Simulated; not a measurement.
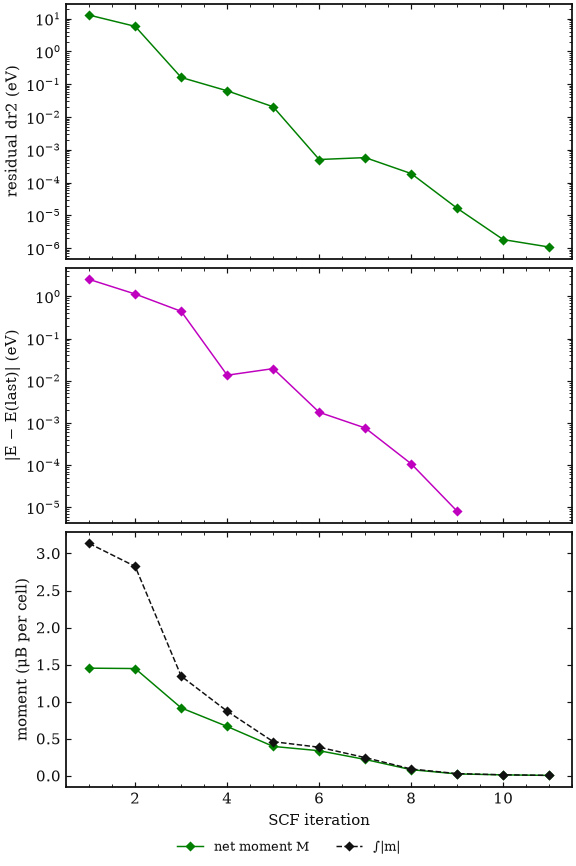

The plot shows the SCF iterations of a calculation: density residual dr2, distance of the Harris–Foulkes energy from its last value, magnetic moments. Energy differences below 3 × 10⁻⁶ eV aren't drawn. dr2 is the charge part; the magnetisation has a residual of its own.

Ti2W (12 atoms in the cell), run with an electronic-structure code.

```
crystal:
  lattice:
    - [3.1914783331, -3.1914783331, 0.0]
    - [-3.1914783331, -3.1914783331, 0.0]
    - [0.0, 0.0, -9.4587833089]
  atoms:
    - { symbol: Ti, position: [0.0, 0.5, 0.1543927421], spin: -1.0 }
    - { symbol: Ti, position: [0.5, 0.5, 0.6543927421], spin: 2.0 }
    - { symbol: Ti, position: [0.5, 1.0, 0.1543927421], spin: 2.0 }
    - { symbol: Ti, position: [0.0, 1.0, 0.6543927421], spin: 4.0 }
    - { symbol: Ti, position: [0.0, 0.0, 0.3456072579], spin: -0.5 }
    - { symbol: Ti, position: [0.5, 0.0, 0.8456072579], spin: 2.0 }
    - { symbol: Ti, position: [0.5, 0.5, 0.3456072579], spin: -1.0 }
    - { symbol: Ti, position: [0.0, 0.5, 0.8456072579], spin: 0.5 }
    - { symbol: W, position: [0.0, 0.0, 0.0], spin: -2.0 }
    - { symbol: W, position: [0.5, 0.0, 0.5], spin: 0.5 }
    - { symbol: W, position: [0.5, 0.5, 0.0], spin: -0.5 }
    - { symbol: W, position: [0.0, 0.5, 0.5], spin: 2.0 }
basis:
  ecutwfc: 420
kpoints:
  mp_grid: { grid: [8, 8, 4] }
hamiltonian:
  xc: pbesol
scf:
  occupations: { method: gaussian, width: 0.1 }
output:
  forces: true
  eigenvalues: true
  stress: true
magnetization:
  spin_polarized: true
```

Launched with:
```bash
dft run input.yaml --threads 2 --pin off --max-ram 5120MiB --backend cpu --events-out ev --progress --plain --runs-dir out
```

Question: Was self-consistency reached?

Answer: It did not finish: the time limit cut it off after 11 iterations. The residual is still falling at the last step (down to 1.1 × 10⁻⁶).

Question: How do the moments develop?

Answer: The net moment goes from 1.5 to 0.0 μB per cell, though in an unconverged run this needn't be final.

Time and hardware: the run behind this (12 atoms in its input) was stopped at its time limit after 46 s of wall time on 2 threads of AMD EPYC 9R45 (Zen 5), with a peak memory of 2.1 GiB. The host was shared with other jobs. The program was a development build.
